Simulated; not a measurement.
# C4H7BO3: a spread of methods and bases, part 2 of 2

Gaussian basis; the settings change from run to run. Earlier steps stand in the parts before.

## Step 7: SVWN5/def2-TZVPD

Options: charge +1, multiplicity 2.

in.yaml

```yaml
crystal:
  periodic: [false, false, false]
  atoms:
    - {symbol: C, position_ang: [0.889483, -1.875468, -0.453023]}
    - {symbol: B, position_ang: [0.525357, -0.497797, 0.245670]}
    - {symbol: O, position_ang: [1.208012, -0.111882, 1.418043]}
    - {symbol: O, position_ang: [0.713869, 0.661745, -0.774120]}
    - {symbol: C, position_ang: [-0.041750, 1.678542, -0.767254]}
    - {symbol: C, position_ang: [-1.237009, 1.748140, -0.071407]}
    - {symbol: C, position_ang: [-1.670415, 0.584987, 0.542337]}
    - {symbol: O, position_ang: [-0.989549, -0.482112, 0.595724]}
    - {symbol: H, position_ang: [1.941145, -1.897534, -0.754818]}
    - {symbol: H, position_ang: [0.720208, -2.717176, 0.225494]}
    - {symbol: H, position_ang: [0.291010, -2.056489, -1.349938]}
    - {symbol: H, position_ang: [1.863469, -0.754787, 1.684782]}
    - {symbol: H, position_ang: [0.287521, 2.511173, -1.392041]}
    - {symbol: H, position_ang: [-1.855947, 2.631202, -0.103691]}
    - {symbol: H, position_ang: [-2.667404, 0.526957, 0.983542]}
basis:
  gaussian: {orbitals: def2-TZVPD}
total_charge: 1
magnetization: {spin_polarized: true, initial_magnetization: 1}
hamiltonian: {xc: {name: SVWN5}}
output: {forces: true}
```

Run with:

```bash
> dft run in.yaml --threads 4 --pin off --events-out ev --progress --plain --max-ram 11315MiB
```

The program printed (excerpt; [...] marks lines left out):

```text
Functional definition: SVWN5
  name "SVWN5"
  cite "Dirac, Proc. Camb. Phil. Soc. 26, 376 (1930) doi:10.1017/S0305004100016108"
  cite "Slater, Phys. Rev. 81, 385 (1951) doi:10.1103/PhysRev.81.385"
  cite "Vosko, Wilk & Nusair, Can. J. Phys. 58, 1200 (1980) doi:10.1139/p80-159"
[...]
1770 factors; their error is unknown
[...]
mean field -10987.30775457 eV, -403.7761125158 hartree, gradient 3.2e-6 eV, S^2 0.752167; 6 other end points of the search recorded, 0 dependent functions left out
[...]
reference -10987.30780856 eV, -403.7761144997 hartree; 30, 29 occupied and 338, 339 virtual orbitals, 1770 factors
Total energy: -10987.30780856 eV, -403.7761144997 hartree
Atom 0 at     0.889483    -1.875468    -0.453023 Å, force     0.221600    -0.825469    -0.407692 eV/Å
Atom 1 at     0.525357    -0.497797     0.245670 Å, force    -0.901365     1.631418     0.229871 eV/Å
[...]
Atom 5 at    -1.237009     1.748140    -0.071407 Å, force     0.232922    -0.211670     0.121068 eV/Å
Atom 6 at    -1.670415     0.584987     0.542337 Å, force    -0.518394    -0.831385     0.192133 eV/Å
Atom 7 at    -0.989549    -0.482112     0.595724 Å, force     0.935549     0.252694     0.071041 eV/Å
Atom 8 at     1.941145    -1.897534    -0.754818 Å, force     0.306384     0.329834     0.022474 eV/Å
Atom 9 at     0.720208    -2.717176     0.225494 Å, force    -0.179562     0.001770     0.410507 eV/Å
Atom 10 at     0.291010    -2.056489    -1.349938 Å, force    -0.269188     0.185524    -0.179122 eV/Å
Atom 11 at     1.863469    -0.754787     1.684782 Å, force     0.839967    -0.503233     0.607100 eV/Å
Atom 12 at     0.287521     2.511173    -1.392041 Å, force     0.114159     0.233053    -0.270344 eV/Å
Atom 13 at    -1.855947     2.631202    -0.103691 Å, force    -0.213119     0.450442     0.111620 eV/Å
Atom 14 at    -2.667404     0.526957     0.983542 Å, force    -0.349084    -0.077103     0.107057 eV/Å
Dipole moment:    -0.400747     0.371501    -0.193120 e Å
```

Wall time 12 s (4 threads of Intel Xeon Platinum 8488C, shared host); peak memory 2.2 GiB.

Largest force 1.878 eV/Å, ⟨S²⟩ 0.752.

## Step 8: SPW92/cc-pVTZ

Options: charge +1, multiplicity 2.

in.yaml, as its differences from that of step 7:

```diff
@@ -19,6 +19,5 @@
 basis:
-  gaussian: {orbitals: def2-TZVPD}
+  gaussian: {orbitals: cc-pVTZ}
 total_charge: 1
 magnetization: {spin_polarized: true, initial_magnetization: 1}
-hamiltonian: {xc: {name: SVWN5}}
-output: {forces: true}
+hamiltonian: {xc: {name: SPW92}}
```

Same command.

The program printed:

```text
Functional definition: SPW92
  name "SPW92"
  cite "Dirac, Proc. Camb. Phil. Soc. 26, 376 (1930) doi:10.1017/S0305004100016108"
  cite "Slater, Phys. Rev. 81, 385 (1951) doi:10.1103/PhysRev.81.385"
  cite "Perdew & Wang, Phys. Rev. B 45, 13244 (1992) doi:10.1103/PhysRevB.45.13244"
  exchange = slater_x
  correlation = pw_c
1789 factors; their error is unknown
mean field evaluation 1: about -10960.1818 eV, gradient 8.3e1 eV
mean field evaluation 2: about -10790.3834 eV, gradient 1.7e2 eV
mean field evaluation 4: about -10986.0636 eV, gradient 9.5e0 eV
mean field evaluation 8: about -10986.6802 eV, gradient 1.7e0 eV
mean field evaluation 16: about -10986.6506 eV, gradient 7.3e-2 eV
mean field evaluation 32: about -10986.6506 eV, gradient 5.9e-5 eV
mean field -10986.65059626 eV, -403.7519623934 hartree, gradient 2.9e-6 eV, S^2 0.752111; 6 other end points of the search recorded, 0 dependent functions left out
reference -10986.65063693 eV, -403.7519638878 hartree; 30, 29 occupied and 308, 309 virtual orbitals, 1789 factors
Total energy: -10986.65063693 eV, -403.7519638878 hartree
```

Wall time 7 s (4 threads of Intel Xeon Platinum 8488C, shared host).

⟨S²⟩ 0.752.

## Step 9: BHLYP/aug-cc-pVDZ

Options: coordinates scaled by 0.96, finite nuclei, D4 dispersion.

in.yaml

```yaml
crystal:
  periodic: [false, false, false]
  atoms:
    - {symbol: C, position_ang: [0.853903, -1.800449, -0.434902]}
    - {symbol: B, position_ang: [0.504343, -0.477885, 0.235844]}
    - {symbol: O, position_ang: [1.159692, -0.107406, 1.361322]}
    - {symbol: O, position_ang: [0.685315, 0.635275, -0.743156]}
    - {symbol: C, position_ang: [-0.040080, 1.611400, -0.736564]}
    - {symbol: C, position_ang: [-1.187529, 1.678214, -0.068551]}
    - {symbol: C, position_ang: [-1.603599, 0.561588, 0.520644]}
    - {symbol: O, position_ang: [-0.949967, -0.462828, 0.571895]}
    - {symbol: H, position_ang: [1.863499, -1.821632, -0.724625]}
    - {symbol: H, position_ang: [0.691400, -2.608489, 0.216474]}
    - {symbol: H, position_ang: [0.279370, -1.974229, -1.295940]}
    - {symbol: H, position_ang: [1.788930, -0.724596, 1.617390]}
    - {symbol: H, position_ang: [0.276020, 2.410726, -1.336359]}
    - {symbol: H, position_ang: [-1.781709, 2.525954, -0.099543]}
    - {symbol: H, position_ang: [-2.560708, 0.505878, 0.944200]}
basis:
  gaussian: {orbitals: aug-cc-pVDZ, nuclear_model: gaussian}
hamiltonian: {xc: {name: BHLYP}, dispersion: d4}
output: {forces: true}
```

Launched as before.

The program printed (excerpt; [...] marks lines left out):

```text
Functional definition: BHLYP
  name "BHLYP"
  cite "Becke, J. Chem. Phys. 98, 1372 (1993) doi:10.1063/1.464304"
  cite "Becke, Phys. Rev. A 38, 3098 (1988) doi:10.1103/PhysRevA.38.3098"
  cite "Lee, Yang & Parr, Phys. Rev. B 37, 785 (1988) doi:10.1103/PhysRevB.37.785"
[...]
2422 factors; integrals over basis functions are off by at most 5.9e-4 eV
[...]
mean field -11076.43219526 eV, -407.0513753003 hartree, gradient 4.5e-5 eV, S^2 0.000000; 0 other end points of the search recorded, 0 dependent functions left out
[...]
reference -11076.43246419 eV, -407.0513851836 hartree; 30, 30 occupied and 217, 217 virtual orbitals, 2422 factors
Total energy: -11076.85800123 eV, -407.0670233813 hartree
Atom 0 at     0.853903    -1.800449    -0.434902 Å, force     0.077485    -0.097852     0.014951 eV/Å
[...]
Atom 5 at    -1.187529     1.678214    -0.068551 Å, force    -0.969029     1.750885     0.254704 eV/Å
Atom 6 at    -1.603599     0.561588     0.520644 Å, force    -1.812160     0.392162     0.773435 eV/Å
Atom 7 at    -0.949967    -0.462828     0.571895 Å, force     0.567487    -3.240053     0.442868 eV/Å
Atom 8 at     1.863499    -1.821632    -0.724625 Å, force     1.637136    -0.059792    -0.481396 eV/Å
Atom 9 at     0.691400    -2.608489     0.216474 Å, force    -0.256031    -1.331102     1.038764 eV/Å
Atom 10 at     0.279370    -1.974229    -1.295940 Å, force    -0.930038    -0.281878    -1.394221 eV/Å
Atom 11 at     1.788930    -0.724596     1.617390 Å, force     1.401635    -1.183529     0.732258 eV/Å
Atom 12 at     0.276020     2.410726    -1.336359 Å, force     0.467025     1.364121    -0.983819 eV/Å
Atom 13 at    -1.781709     2.525954    -0.099543 Å, force    -1.026390     1.470627    -0.048369 eV/Å
Atom 14 at    -2.560708     0.505878     0.944200 Å, force    -1.606035    -0.027764     0.683466 eV/Å
Dipole moment:    -0.394910     0.400536    -0.160045 e Å
```

It took 6.5 s on 4 threads of Intel Xeon Platinum 8488C, shared host; peak memory 1.1 GiB.

Largest force 3.322 eV/Å, dipole 2.81 D.

## Step 10: r2SCAN0/def2-TZVPP

This run has D4 dispersion.

in.yaml

```yaml
crystal:
  periodic: [false, false, false]
  atoms:
    - {symbol: C, position_ang: [0.889483, -1.875468, -0.453023]}
    - {symbol: B, position_ang: [0.525357, -0.497797, 0.245670]}
    - {symbol: O, position_ang: [1.208012, -0.111882, 1.418043]}
    - {symbol: O, position_ang: [0.713869, 0.661745, -0.774120]}
    - {symbol: C, position_ang: [-0.041750, 1.678542, -0.767254]}
    - {symbol: C, position_ang: [-1.237009, 1.748140, -0.071407]}
    - {symbol: C, position_ang: [-1.670415, 0.584987, 0.542337]}
    - {symbol: O, position_ang: [-0.989549, -0.482112, 0.595724]}
    - {symbol: H, position_ang: [1.941145, -1.897534, -0.754818]}
    - {symbol: H, position_ang: [0.720208, -2.717176, 0.225494]}
    - {symbol: H, position_ang: [0.291010, -2.056489, -1.349938]}
    - {symbol: H, position_ang: [1.863469, -0.754787, 1.684782]}
    - {symbol: H, position_ang: [0.287521, 2.511173, -1.392041]}
    - {symbol: H, position_ang: [-1.855947, 2.631202, -0.103691]}
    - {symbol: H, position_ang: [-2.667404, 0.526957, 0.983542]}
basis:
  gaussian: {orbitals: def2-TZVPP}
hamiltonian: {xc: {name: r2SCAN0}, dispersion: d4}
```

Same command.

The program printed (excerpt; [...] marks lines left out):

```text
Functional definition: r2SCAN0
  name "r2SCAN0"
  cite "Bursch, Neugebauer, Ehlert & Grimme, J. Chem. Phys. 156, 134105 (2022) doi:10.1063/5.0086040"
  cite "Furness, Kaplan, Ning, Perdew & Sun, J. Phys. Chem. Lett. 11, 8208 (2020) doi:10.1021/acs.jpclett.0c02405"
  cite "Furness, Kaplan, Ning, Perdew & Sun, J. Phys. Chem. Lett. 11, 9248 (2020) doi:10.1021/acs.jpclett.0c03077"
  parent r2scan
[...]
1755 factors; their error is unknown
[...]
mean field -11079.17212601 eV, -407.1520658983 hartree, gradient 1.9e-5 eV, S^2 0.000000; 0 other end points of the search recorded, 0 dependent functions left out
reference -11079.17213721 eV, -407.1520663100 hartree; 30, 30 occupied and 316, 316 virtual orbitals, 1755 factors
Total energy: -11079.28247111 eV, -407.1561210058 hartree
```

Run time: 5.5 s. Hardware: 4 threads of Intel Xeon Platinum 8488C, shared host; peak memory 0.94 GiB.

## Step 11: All runs side by side

```csv
level,charge,multiplicity,geometry,functions,energy (eV),time
SPW92/pcseg-2,0,3,shaken,338,-10985.534,4.9 s
r2SCAN/aug-cc-pVDZ,0,1,shaken,247,-11065.954,4.2 s
wPBEh/def2-TZVPP,0,1,shaken,346,-11065.098,3.3 s
PBEsol/def2-SVPD,0,1,relaxed,225,-11020.094,1.9 s
BHLYP/aug-cc-pVTZ,0,3,relaxed,529,-11077.025,21 s
SVWN5/def2-TZVPD,1,2,relaxed,368,-10987.308,12 s
SPW92/cc-pVTZ,1,2,relaxed,338,-10986.651,7 s
BHLYP/aug-cc-pVDZ,0,1,scaled,247,-11076.858,6.5 s
r2SCAN0/def2-TZVPP,0,1,relaxed,346,-11079.282,5.5 s
```

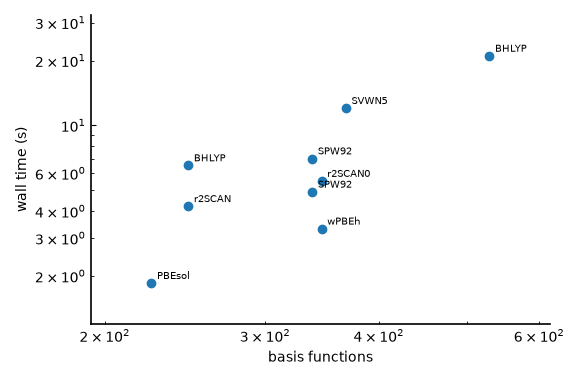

Wall time against the number of basis functions (shared host).

## Step 12: Outcome

This closing draws on all 2 parts.

```
                                         quantity                    value
                                             runs                        9
                                         quickest  PBEsol/def2-SVPD, 1.9 s
                                          slowest  BHLYP/aug-cc-pVTZ, 21 s
spread of total energies, same state and geometry                  59.2 eV
```

What this shows: Run time spans a factor of 11, from PBEsol/def2-SVPD to BHLYP/aug-cc-pVTZ. The jobs differ in tasks and options as well as level. The totals spread over 59 eV; they can't be compared across methods or bases. At the PBE0-D4/def2-TZVP geometry and in the same state, the sound runs without point charges leave forces up to 0.84 eV/Å (PBEsol/def2-SVPD), against 3.3 eV/Å where the atoms were moved.
